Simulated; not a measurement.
Single-point calculation of InSe

- system: InSe (C2/m, 8 atoms in the cell)
- method: DFT PBEsol, scalar-relativistic, plane waves, PAW, no spin polarisation

The structure derives from an entry of the Crystallography Open Database. It belongs to a series of runs on one base structure; here: band edges sought over the zone. Figures and captions count atoms from 1; the log counts them from 0 in places.

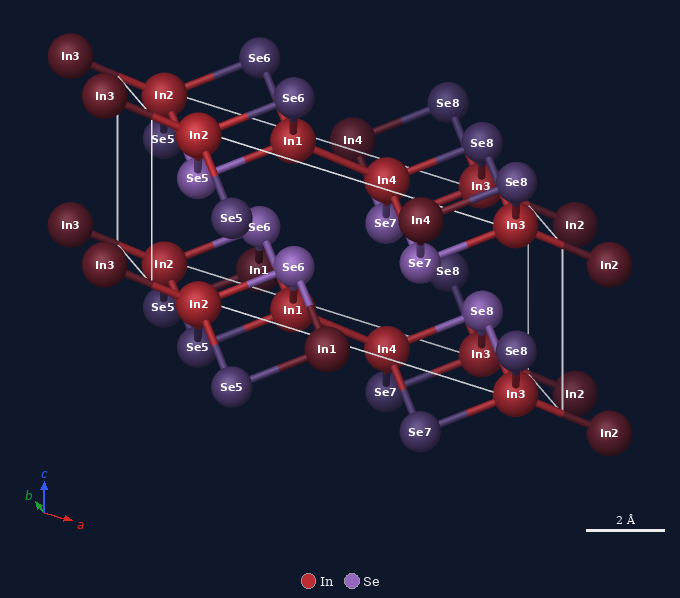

*The input geometry (ball-and-stick view of the cell of the calculation, seen slightly off an axis; neighbours outside the cell are drawn fainter; atoms are numbered from 1 in the order of the input). An atom can appear more than once, as a periodic image.*

### The input
```yaml
crystal:
  lattice:
    - [11.5736098744, 0.0, 0.0]
    - [0.0, 4.0488902494, 0.0]
    - [-1.5848338921, 0.0, 4.2065824582]
  atoms:
    - { symbol: In, position: [0.3857145333, 0.5, 0.0287135298] }
    - { symbol: In, position: [0.1142854667, 0.0, 0.9712864702] }
    - { symbol: In, position: [0.8857145333, 0.0, 0.0287135298] }
    - { symbol: In, position: [0.6142854667, 0.5, 0.9712864702] }
    - { symbol: Se, position: [0.153566451, 0.5, 0.62807692] }
    - { symbol: Se, position: [0.346433549, 0.0, 0.37192308] }
    - { symbol: Se, position: [0.653566451, 0.0, 0.62807692] }
    - { symbol: Se, position: [0.846433549, 0.5, 0.37192308] }
basis:
  ecutwfc: 420
kpoints:
  mp_grid: { grid: [4, 8, 6] }
  band_path: { path: [VBM, CBM], npoints: 2 }
hamiltonian:
  xc: pbesol
scf:
  occupations: { method: gaussian, width: 0.02 }
output:
  forces: true
  stress: true
  eigenvalues: true
checkpoint:
  read: start.run
  write: ck
  compress: false
  write_wavefunctions: false
  write_every: 100000
```

Hardware: 1 thread of Intel Xeon @ 2.50GHz (Skylake/Cascade Lake), 32 GiB of memory available, shared host.

Launched with:
```bash
dft run input.yaml --threads 1 --pin off --max-ram 2560MiB --backend cpu --events-out ev --progress --plain --runs-dir out
```

### The program's output
```
Engine: dft, x86_64-unknown-linux-gnu
Pseudopotentials: kind: paw
Pseudopotential: In, paw, valence charge 13, recommended cutoff 420 eV (normal), In.paw
Pseudopotential: Se, paw, valence charge 16, recommended cutoff 420 eV (normal), Se.paw
Functional definition: PBEsol
  exchange = pbesol_x
  correlation = pbesol_c
Crystal: 8 atoms, lattice volume = 197.122 Å³
Basis set: ecut = 420 eV, 3865 PW (Γ), exchange–correlation on 160×60×64 points (8 copies of the dense FFT grid, shifted against one another)
Bands: 70, of which v1, the nominal top of the filled ones, is band 58 counted from 1 (57 counted from 0)
Symmetry: 8 space group operations
Space group: C2/m (ITA 12), of the structure as read, at distance tolerance 5.8e-5 Å
k-points: 70 of 192
Non-local potential: In, projectors of the file, l = 0: 2, l = 1: 2, l = 2: 2, l = 3: 2
Non-local potential: Se, projectors of the file, l = 0: 2, l = 1: 2, l = 2: 3, l = 3: 1
PAW form: soft (Blöchl's): semilocal exchange-correlation on the pseudo side does not see the compensation charge
PAW frozen core: In, regenerated for the run's functional, and the local potential with it (the file was generated under x = pbe(κ = 0.804, μ = 0.2195149727645171), c = pbe(β = 0.06672455060314922))
PAW frozen core: Se, regenerated for the run's functional, and the local potential with it (the file was generated under x = pbe(κ = 0.804, μ = 0.2195149727645171), c = pbe(β = 0.06672455060314922))
PAW one-centre angular grid: In, 590 points (default); XC on 64 Gauss nodes
PAW one-centre angular grid: Se, 590 points (default); XC on 64 Gauss nodes
Initial density: read from a saved state, or passed on in memory by an earlier SCF of this step, an earlier step, the calling program or the single point that the run made first
Stability of the state it starts from, as read at its close in the unpolarized treatment: not read negative (Ritz values of 1 − χ₀K, real part plus size of imaginary part, from 1.0 to 2.0, by its mixing steps under the symmetry group of the SCF that read it)
Initial wavefunctions: pseudopotential atomic-orbital guess
Functional: x = pbesol(κ = 0.804, μ = 0.12345679012345678), c = pbesol(β = 0.046)
iter 1 solved again at ethr=3.45e-8 eV; its pass at ethr=3.10e-3 eV (dr2=4.00e-5 eV) is discarded
SCF iter   1: F=—  HF=-43802.169840 eV  |F-HF|=—  |Δ(HF+E_count)|=         —  Δρ=2.28e-7  dr2=7.98e-11  ethr=3.45e-8  ⟨swp⟩=3.1  Hψ=34168  notcnv=0
eigensolver tolerance schedule: the retry pair's looser diagonalisation over-reported the residual by 501147.92 of it (diagonalisation noise at an unbounded share of the residual, at the tolerance the schedule requests for it); recorded, not acted on — ethr = c·dr2/N_el stays at c = 1.0e-1
preconditioner: auto → Resta (q_TF=auto, 2.498 Å⁻¹)  ε∞=3.7  [insulator: Δε(μ)=0.666 eV  Ē_g=14.067 eV  σ=0.020 eV  W_gap=1.00  n_scr=56 (ndim 8)  ℏωp=23.1 eV  f_vac=0.005  D(μ)=0.00/eV (n_scr^D=0)  ε∞_Penn≈3.7]
SCF iter   2: F=-43802.169840 eV  HF=-43802.169840 eV  |F-HF|=4.37e-11  |Δ(HF+E_count)|=   4.59e-9  Δρ=1.22e-7  dr2=2.79e-11  ethr=1.00e-12  ⟨swp⟩=6.1  Hψ=19644  notcnv=0
SCF 1 converged in 2 iterations: F = -43802.169840 eV  dr2 = 2.79e-11
  greatest PAW one-centre occupation: 1.000 electrons in one spin orbital (limit 2), on the Se atom at site 7 (counted from 0), in its partial waves of l = 2
NSCF: frozen V_eff on 80 k-points
NSCF: frozen V_eff on 80 k-points
NSCF: frozen V_eff on 80 k-points
NSCF: frozen V_eff on 80 k-points
NSCF: frozen V_eff on 80 k-points
NSCF: frozen V_eff on 12 k-points
NSCF: frozen V_eff on 7 k-points
NSCF: frozen V_eff on 33 k-points
NSCF: frozen V_eff on 18 k-points
NSCF: frozen V_eff on 26 k-points
NSCF: frozen V_eff on 10 k-points
NSCF: frozen V_eff on 18 k-points
NSCF: frozen V_eff on 18 k-points
NSCF: frozen V_eff on 26 k-points
NSCF: frozen V_eff on 17 k-points
NSCF: frozen V_eff on 9 k-points
NSCF: frozen V_eff on 6 k-points
NSCF: frozen V_eff on 3 k-points
SCF converged after 2 iterations
Free energy (F): -43802.169840 eV
Harris-Foulkes:  -43802.169840 eV  (|F-HF|=4.37e-11)
Internal energy: -43802.169840 eV  (E = F + TS)
E sigma→0 (E₀):  -43802.169840 eV
Fermi energy:    9.586741 eV
--- Per-component energies (eV) ---
  E_band       = -1587.616063
  E_kinetic    = 1450.175183
  E_local      = -14142.735314  (includes V_loc(G=0)·N_el)
  E_nonlocal   = -896.574122
  E_hartree    = 6567.497638
  E_xc         = -1269.347956
  E_vxc        = -794.634424  (∫ρ·V_xc dr)
  E_paw        = -23806.983452  (= ΣΔE_a)
  E_vpaw       = -338.840865  (= ΣTr[D̂ρ^β])
  E_aug_tail   = -0.002317  (compensation charges beyond the density's cutoff)
  E_ewald      = -11709.176913
  E_core_change = 4.977412  (= ΣΔE_core)
  E_smearing   = -0.000000  (= −TS)
  E_closure    = 0.000000  (closes the sum)
  Σ components = -43802.169840   (vs F -43802.169840, Δ=0.00e0)
--- Forces (eV/Å), atoms counted from 1 ---
  atom   1  In     0.00643298    -0.00000000    -0.00265237
  atom   2  In    -0.00643298     0.00000000     0.00265237
  atom   3  In     0.00643298    -0.00000000    -0.00265237
  atom   4  In    -0.00643298     0.00000000     0.00265237
  atom   5  Se     0.00464357     0.00000000     0.00081551
  atom   6  Se    -0.00464357     0.00000000    -0.00081551
  atom   7  Se     0.00464357     0.00000000     0.00081551
  atom   8  Se    -0.00464357     0.00000000    -0.00081551
  max |Σ_I F_I| component: 1.04e-17 eV/Å
--- Stress (GPa, compression-positive) ---
        2.893976       0.000000      -0.078983
        0.000000       2.109947       0.000000
       -0.078983       0.000000       1.291135
  P = ⅓ Tr σ = 2.0984 GPa (20.984 kbar)
--- Band table (eV; the first three rows and the last of 70) ---
  k-point 0: bands = ["-38.1563", "-38.1560", "-38.1548", "-38.1545", "-38.1535", "-38.1531", "-38.1526", "-38.1522", "-38.1410", "-38.1406", "-38.1404", "-38.1400", "-38.1361", "-38.1361", "-38.1357", "-38.1357", "-38.1302", "-38.1300", "-38.1300", "-38.1298", "-5.5383", "-5.5159", "-5.4032", "-5.2335", "-5.2291", "-5.2014", "-5.1402", "-5.1187", "-5.0913", "-5.0792", "-5.0702", "-5.0647", "-5.0355", "-5.0318", "-5.0276", "-4.9624", "-4.9403", "-4.8452", "-4.7894", "-4.7834", "-4.6390", "-4.2377", "-3.0526", "-2.4237", "3.1434", "4.3434", "4.8659", "5.1179", "5.5026", "6.2177", "6.3613", "6.5755", "6.7498", "7.0809", "7.6162", "7.8317", "8.3058", "8.7235", "10.3361", "11.8443", "11.8974", "11.9478", "12.6686", "13.1232", "13.6019", "14.3097", "14.3545", "14.6483", "15.1416", "15.5882"]
  k-point 1: bands = ["-38.1563", "-38.1560", "-38.1548", "-38.1545", "-38.1535", "-38.1531", "-38.1527", "-38.1523", "-38.1409", "-38.1406", "-38.1404", "-38.1400", "-38.1361", "-38.1361", "-38.1357", "-38.1357", "-38.1302", "-38.1300", "-38.1300", "-38.1298", "-5.5322", "-5.5208", "-5.4021", "-5.2514", "-5.2309", "-5.1995", "-5.1430", "-5.1152", "-5.0987", "-5.0800", "-5.0763", "-5.0664", "-5.0347", "-5.0309", "-5.0183", "-4.9617", "-4.9327", "-4.8452", "-4.7880", "-4.7848", "-4.4840", "-4.1736", "-3.0058", "-2.5651", "2.7911", "3.8668", "4.5026", "5.1846", "5.3239", "6.0456", "6.4072", "6.8501", "7.0266", "7.7242", "7.9564", "8.0737", "8.2697", "8.6716", "10.5618", "11.5887", "11.7256", "12.1040", "12.5802", "13.3999", "13.4273", "13.5829", "14.3935", "14.3969", "15.1676", "15.5922"]
  k-point 2: bands = ["-38.1563", "-38.1560", "-38.1548", "-38.1545", "-38.1535", "-38.1531", "-38.1527", "-38.1523", "-38.1409", "-38.1406", "-38.1404", "-38.1401", "-38.1360", "-38.1360", "-38.1358", "-38.1358", "-38.1301", "-38.1300", "-38.1299", "-38.1298", "-5.5244", "-5.5196", "-5.4019", "-5.2760", "-5.2345", "-5.2019", "-5.1485", "-5.1133", "-5.1073", "-5.0873", "-5.0754", "-5.0714", "-5.0340", "-5.0293", "-5.0014", "-4.9605", "-4.9253", "-4.8453", "-4.7956", "-4.7808", "-4.0674", "-4.0112", "-2.9551", "-2.9522", "2.4761", "2.9741", "4.0013", "4.1557", "6.0185", "6.3214", "6.9184", "7.1219", "7.8787", "7.9181", "7.9673", "8.0692", "8.7191", "8.7318", "10.5830", "11.0339", "11.2346", "11.9421", "12.7969", "12.9189", "13.3788", "13.6057", "14.1952", "14.5820", "15.3113", "15.3433"]
  k-point 69: bands = ["-38.1560", "-38.1560", "-38.1545", "-38.1545", "-38.1531", "-38.1531", "-38.1527", "-38.1527", "-38.1407", "-38.1407", "-38.1403", "-38.1403", "-38.1360", "-38.1360", "-38.1359", "-38.1359", "-38.1300", "-38.1300", "-38.1298", "-38.1298", "-5.5352", "-5.5352", "-5.5232", "-5.5232", "-5.3540", "-5.3540", "-5.1882", "-5.1882", "-5.0892", "-5.0892", "-5.0413", "-5.0413", "-5.0012", "-5.0012", "-4.9722", "-4.9722", "-4.9060", "-4.9060", "-4.7455", "-4.7455", "-2.9216", "-2.9216", "-2.6671", "-2.6671", "3.4651", "3.4651", "3.5150", "3.5150", "4.9287", "4.9287", "5.5897", "5.5897", "6.3071", "6.3071", "6.5776", "6.5776", "7.1647", "7.1647", "11.4110", "11.4110", "12.1595", "12.1595", "13.5984", "13.5984", "13.6547", "13.6547", "16.2475", "16.2475", "16.8429", "16.8429"]
```

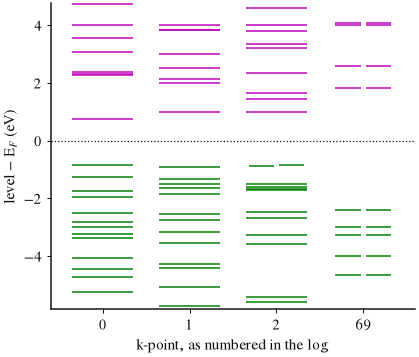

*Kohn–Sham levels near the Fermi level (dotted) at the few k-points that the log prints; levels within 0.02 eV of each other stand side by side.*

Among these points the highest filled and lowest empty levels are 1.60 eV apart; the gap on the full mesh, 0.67 eV, has an edge at a point that isn't printed.

### Summary

| quantity | value |
| --- | --- |
| outcome | converged |
| space group (tolerance 0.01 Å) | C2/m (12) |
| electrons treated | 116 |
| free energy | −43802.1698 eV |
| Fermi energy | 9.587 eV |
| gap on the k-point mesh | 0.67 eV |
| gap on the band path | 0.64 eV |
| pressure | 2.10 GPa |
| largest force (length of the vector) | 0.007 eV/Å |
| wall time | 3 min |
| peak memory | 0.92 GiB |
